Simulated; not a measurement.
# TiAl: a line through an energy map, part 2 of 2

Aim: follow the energy of TiAl (P-6m2, No. 187; 2 atoms in the cell) along one coordinate, lattice constant a (and b), with the other held at lattice constant c = 4.927 Å.

DFT PBE, scalar-relativistic, plane waves, PAW. The steps go on from the part before.

## Step 9: Grid point (2.953 Å, 4.927 Å)

The input, input.yaml:

```yaml
crystal:
  lattice:
    - [2.953, 0.0, 0.0]
    - [-1.4765, 2.5573730174, 0.0]
    - [0.0, 0.0, 4.9273]
  atoms:
    - { symbol: Ti, position: [0.0, 0.0, 0.0] }
    - { symbol: Al, position: [0.3333333333, 0.6666666667, 0.5] }
basis:
  ecutwfc: 520.0
kpoints:
  mp_grid: { grid: [18, 18, 10] }
hamiltonian:
  xc: pbe
  pseudopotentials: { kind: paw, paw: { folder: soft_1 } }
scf:
  occupations: { method: gaussian, width: 0.15 }
output:
  forces: true
  stress: true
  eigenvalues: true
```

Launch:

```
$ dft run input.yaml --threads 1 --pin off --max-ram 2048MiB --backend cpu --events-out ev --progress --plain --runs-dir out
```

Output, cut to the lines that bear on the results:

```text
Warning: RAYON_NUM_THREADS=1 ignored (pool sized by the plan → 1); use --threads N
[...]
Pseudopotentials: kind: paw
Pseudopotential: Ti, paw, valence charge 12, recommended cutoff 420 eV (normal), <dir>
Pseudopotential: Al, paw, valence charge 3, recommended cutoff 420 eV (normal), <dir>
Functional definition: PBE
[...]
Crystal: 2 atoms, lattice volume = 37.211 Å³
Basis set: ecut = 520 eV, 1003 PW (Γ), exchange–correlation on 48×48×80 points (8 copies of the dense FFT grid, shifted against one another)
Bands: 12, of which v1, the nominal top of the filled ones, is band 8 counted from 1 (7 counted from 0)
Symmetry: 12 space group operations
Space group: P-6m2 (ITA 187), of the structure as read, at distance tolerance 3.3e-5 Å
k-points: 222 of 3240 (time reversal used)
[...]
SCF iter   1: F=—  HF=-3037.838825 eV  |F-HF|=—  |Δ(HF+E_count)|=         —  Δρ=3.92e-2  dr2=8.79e-1  ethr=3.10e-3  ⟨swp⟩=4.6  Hψ=13318  notcnv=0
[...]
SCF iter   7: F=-3037.554356 eV  HF=-3037.554356 eV  |F-HF|=5.04e-9  |Δ(HF+E_count)|=   4.22e-7  Δρ=4.43e-6  dr2=1.02e-8  ethr=6.67e-10  ⟨swp⟩=5.5  Hψ=11633  notcnv=0
[...]
SCF converged after 7 iterations
Free energy (F): -3037.554356 eV
[...]
E sigma→0 (E₀):  -3037.539799 eV
Entropy (-TS):   -0.029113 eV (-14.557 meV/atom)
Fermi energy:    9.074629 eV
[...]
--- Forces (eV/Å), atoms counted from 1 ---
  atom   1  Ti    -0.00000000     0.00000000     0.00000000
  atom   2  Al     0.00000000    -0.00000000    -0.00000000
[...]
--- Stress (GPa, compression-positive) ---
       -7.697522       0.000000       0.000000
        0.000000      -7.697522       0.000000
        0.000000       0.000000     -12.769679
  P = ⅓ Tr σ = -9.3882 GPa (-93.882 kbar)
--- Band table (eV; the first three rows and the last of 222) ---
  k-point 0: bands = ["-47.6686", "-23.9804", "-23.6430", "-23.6430", "0.6255", "6.7891", "7.1604", "10.2237", "10.2237", "11.5432", "11.5432", "12.2095"]
[...]
```

It took 3.3 s on 1 thread of AMD EPYC 9R45 (Zen 5), shared host; peak memory 0.51 GiB.

That is 68 meV/atom from the zero.

## Step 10: Changed: mp_grid.grid [12, 12, 7], pseudopotentials.kind nc, pseudopotentials.accuracy standard, folder left out

Edit input.yaml of step 9 so:

```diff
@@ -11,6 +11,6 @@
 kpoints:
-  mp_grid: { grid: [18, 18, 10] }
+  mp_grid: { grid: [12, 12, 7] }
 hamiltonian:
   xc: pbe
-  pseudopotentials: { kind: paw, paw: { folder: soft_1 } }
+  pseudopotentials: { kind: nc, accuracy: standard }
 scf:
@@ -19,3 +19,3 @@
   forces: true
+  eigenvalues: true
   stress: true
-  eigenvalues: true
```

Launch:

```
$ dft run input.yaml --threads 1 --pin off --max-ram 2048MiB --backend cpu --events-out ev --progress --plain --runs-dir out
```

Output, cut to the lines that bear on the results:

```text
Warning: basis.ecutwfc = 520 eV is below the records' recommended 1142.878222 eV, and the density's cutoff is lower with it unless basis.ecutrho_ratio is high enough to keep the records' density cutoff: compare with a run at a higher cutoff
Warning: RAYON_NUM_THREADS=1 ignored (pool sized by the plan → 1); use --threads N
[...]
Pseudopotentials: kind: nc
Pseudopotential: Ti, nc, valence charge 12, recommended cutoff 1142.878222 eV (normal), Ti.nc.paw (PseudoDojo's, or run here from an input of PseudoDojo's; its table is named by hamiltonian.pseudopotentials.accuracy)
Pseudopotential: Al, nc, valence charge 3, recommended cutoff 544.227725 eV (normal), Al.nc.paw (PseudoDojo's, or run here from an input of PseudoDojo's; its table is named by hamiltonian.pseudopotentials.accuracy)
Functional definition: PBE
[...]
Crystal: 2 atoms, lattice volume = 37.211 Å³
Basis set: ecut = 520 eV, 1003 PW (Γ), exchange–correlation on 48×48×80 points (8 copies of the dense FFT grid, shifted against one another)
[...]
Space group: P-6m2 (ITA 187), of the structure as read, at distance tolerance 3.3e-5 Å
k-points: 76 of 1008 (time reversal used)
[...]
SCF iter   1: F=—  HF=-1676.027348 eV  |F-HF|=—  |Δ(HF+E_count)|=         —  Δρ=7.89e-2  dr2=2.13e0  ethr=3.10e-3  ⟨swp⟩=5.1  Hψ=5007  notcnv=0
[...]
SCF iter   9: F=-1675.312430 eV  HF=-1675.312430 eV  |F-HF|=8.12e-9  |Δ(HF+E_count)|=   6.17e-9  Δρ=5.08e-6  dr2=9.34e-9  ethr=2.83e-10  ⟨swp⟩=3.0  Hψ=3499  notcnv=0
[...]
SCF converged after 9 iterations
Free energy (F): -1675.312430 eV
[...]
E sigma→0 (E₀):  -1675.298136 eV
Entropy (-TS):   -0.028588 eV (-14.294 meV/atom)
Fermi energy:    9.278384 eV
[...]
--- Forces (eV/Å), atoms counted from 1 ---
  atom   1  Ti    -0.00000000     0.00000000     0.00000000
  atom   2  Al     0.00000000    -0.00000000    -0.00000000
[...]
--- Stress (GPa, compression-positive) ---
       -7.708182       0.000000       0.000000
        0.000000      -7.708182       0.000000
        0.000000      -0.000000     -12.777385
  P = ⅓ Tr σ = -9.3979 GPa (-93.979 kbar)
--- Band table (eV; the first three rows and the last of 76) ---
  k-point 0: bands = ["-48.6961", "-25.3126", "-24.9879", "-24.9879", "0.7633", "6.8660", "7.2159", "10.5953", "10.5953", "12.2588", "12.2588", "12.6033"]
[...]
```

Wall time 1.4 s (1 thread of AMD EPYC 9R45 (Zen 5), shared host); peak memory 0.35 GiB.

| run | ending | energy change | pressure (GPa) | gap (eV) | force (eV/Å) | cycles | time |
| --- | --- | --- | --- | --- | --- | --- | --- |
| step 9 | converged | - | -9.4 | 0.00 | 0.00 | 7 | 3.3 s |
| variant | converged | not comparable | -9.4 | 0.00 | 0.00 | 9 | 1.4 s |

A change of potentials puts the total energy on another scale; pressure, gap, moments and forces, where computed, barely move. The cutoff is far under what these potentials recommend, so these values carry a basis error that can be large. Cost: 9 SCF cycles against 7, 1.4 s against 3.3 s.

## Step 11: Grid point (2.989 Å, 4.927 Å)

Edit input.yaml of step 9 so:

```diff
@@ -2,4 +2,4 @@
   lattice:
-    - [2.953, 0.0, 0.0]
-    - [-1.4765, 2.5573730174, 0.0]
+    - [2.989, 0.0, 0.0]
+    - [-1.4945, 2.5885499319, 0.0]
     - [0.0, 0.0, 4.9273]
```

Launch:

```
$ dft run input.yaml --threads 1 --pin off --max-ram 2048MiB --backend cpu --events-out ev --progress --plain --runs-dir out
```

Output, cut to the lines that bear on the results:

```text
[...]
SCF converged after 7 iterations
Free energy (F): -3037.504904 eV
[...]
E sigma→0 (E₀):  -3037.489561 eV
Entropy (-TS):   -0.030686 eV (-15.343 meV/atom)
Fermi energy:    8.786330 eV
[...]
--- Forces (eV/Å), atoms counted from 1 ---
  atom   1  Ti     0.00000000     0.00000000     0.00000000
  atom   2  Al     0.00000000    -0.00000000     0.00000000
[...]
--- Stress (GPa, compression-positive) ---
       -9.613286       0.000000       0.000000
        0.000000      -9.613286       0.000000
        0.000000       0.000000     -13.410845
  P = ⅓ Tr σ = -10.8791 GPa (-108.791 kbar)
--- Band table (eV; the first three rows and the last of 222) ---
  k-point 0: bands = ["-48.0154", "-24.3208", "-24.0133", "-24.0133", "0.4737", "6.5809", "6.9795", "9.8978", "9.8978", "11.1489", "11.1489", "11.9363"]
[...]
```

It took 3.5 s on 1 thread of AMD EPYC 9R45 (Zen 5), shared host; peak memory 0.51 GiB.

Energy on the map's scale: 93 meV/atom.

## Step 12: Point (3.025 Å, 4.927 Å)

Edit input.yaml of step 11 so:

```diff
@@ -2,4 +2,4 @@
   lattice:
-    - [2.989, 0.0, 0.0]
-    - [-1.4945, 2.5885499319, 0.0]
+    - [3.025, 0.0, 0.0]
+    - [-1.5125, 2.6197268464, 0.0]
     - [0.0, 0.0, 4.9273]
```

Launch:

```
$ dft run input.yaml --threads 1 --pin off --max-ram 2048MiB --backend cpu --events-out ev --progress --plain --runs-dir out
```

Output, cut to the lines that bear on the results:

```text
Warning: RAYON_NUM_THREADS=1 ignored (pool sized by the plan → 1); use --threads N
[...]
Pseudopotentials: kind: paw
Pseudopotential: Ti, paw, valence charge 12, recommended cutoff 420 eV (normal), <dir>
Pseudopotential: Al, paw, valence charge 3, recommended cutoff 420 eV (normal), <dir>
Functional definition: PBE
[...]
Crystal: 2 atoms, lattice volume = 39.047 Å³
Basis set: ecut = 520 eV, 1087 PW (Γ), exchange–correlation on 48×48×80 points (8 copies of the dense FFT grid, shifted against one another)
Bands: 12, of which v1, the nominal top of the filled ones, is band 8 counted from 1 (7 counted from 0)
Symmetry: 12 space group operations
Space group: P-6m2 (ITA 187), of the structure as read, at distance tolerance 3.4e-5 Å
k-points: 222 of 3240 (time reversal used)
[...]
SCF iter   1: F=—  HF=-3037.719386 eV  |F-HF|=—  |Δ(HF+E_count)|=         —  Δρ=3.93e-2  dr2=8.58e-1  ethr=3.10e-3  ⟨swp⟩=4.5  Hψ=13283  notcnv=0
[...]
SCF iter   7: F=-3037.444556 eV  HF=-3037.444556 eV  |F-HF|=1.85e-9  |Δ(HF+E_count)|=   5.15e-7  Δρ=4.51e-6  dr2=7.34e-9  ethr=6.67e-10  ⟨swp⟩=5.4  Hψ=11640  notcnv=0
[...]
SCF converged after 7 iterations
Free energy (F): -3037.444556 eV
[...]
E sigma→0 (E₀):  -3037.428485 eV
Entropy (-TS):   -0.032142 eV (-16.071 meV/atom)
Fermi energy:    8.509175 eV
[...]
--- Forces (eV/Å), atoms counted from 1 ---
  atom   1  Ti     0.00000000     0.00000000     0.00000000
  atom   2  Al     0.00000000    -0.00000000     0.00000000
[...]
--- Stress (GPa, compression-positive) ---
      -11.274943       0.000000       0.000000
        0.000000     -11.274943       0.000000
        0.000000       0.000000     -13.996703
  P = ⅓ Tr σ = -12.1822 GPa (-121.822 kbar)
--- Band table (eV; the first three rows and the last of 222) ---
  k-point 0: bands = ["-48.3518", "-24.6511", "-24.3703", "-24.3703", "0.3272", "6.3820", "6.8054", "9.5820", "9.5820", "10.7686", "10.7686", "11.6679"]
[...]
```

Wall time 3.5 s (1 thread of AMD EPYC 9R45 (Zen 5), shared host); peak memory 0.51 GiB.

On the map this point reads 123 meV/atom.

## Step 13: What came out

What follows sums up all 2 parts.

| lattice constant a (and b) (Å) | step | energy (meV/atom) | slope (meV/atom per Å) | pressure (GPa) |
| --- | --- | --- | --- | --- |
| 2.737 | 3 | 76 | −829 | 4.9 |
| 2.773 | 4 | 51 | −522 | 1.7 |
| 2.809 | 5 | 38 | −245 | −1.1 |
| 2.845 | 6 | 33 | 4 | −3.6 |
| 2.881 | 7 | 38 | 227 | −5.8 |
| 2.917 | 8 | 50 | 427 | −7.7 |
| 2.953 | 9 | 68 | 605 | −9.4 |
| 2.989 | 11 | 93 | 765 | −10.9 |
| 3.025 | 12 | 123 | 908 | −12.2 |

Energies count from the relaxed crystal. Slopes come from the forces (and the stress, where the cell changes), not from differences of energies.

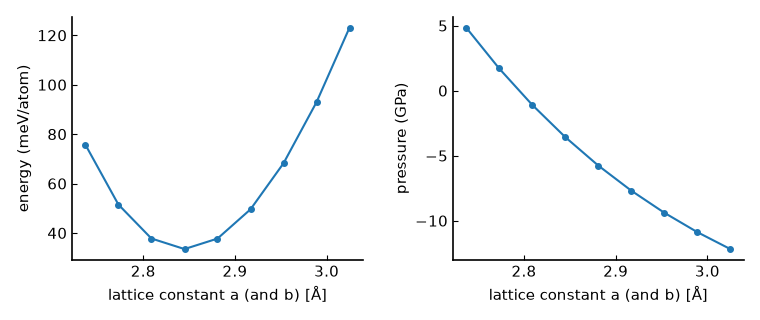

Energy and pressure along the line.

```csv
run,outcome
"step 10, run with mp_grid.grid [12, 12, 7], pseudopotentials.kind nc, pseudopotentials.accuracy standard, folder left out (against step 9)",converged
```

Along the line the energy is lowest at 2.845 Å, 33 meV/atom from the zero. A fit to energies and slopes at the lowest point and its two neighbours puts the minimum at 2.8444 Å, with a curvature of about 6600 meV/atom per Å². The highest point computed, at 3.025 Å, lies 90 meV/atom above the lowest. This is one cut through a surface in two coordinates; the map's lowest point lies off it.
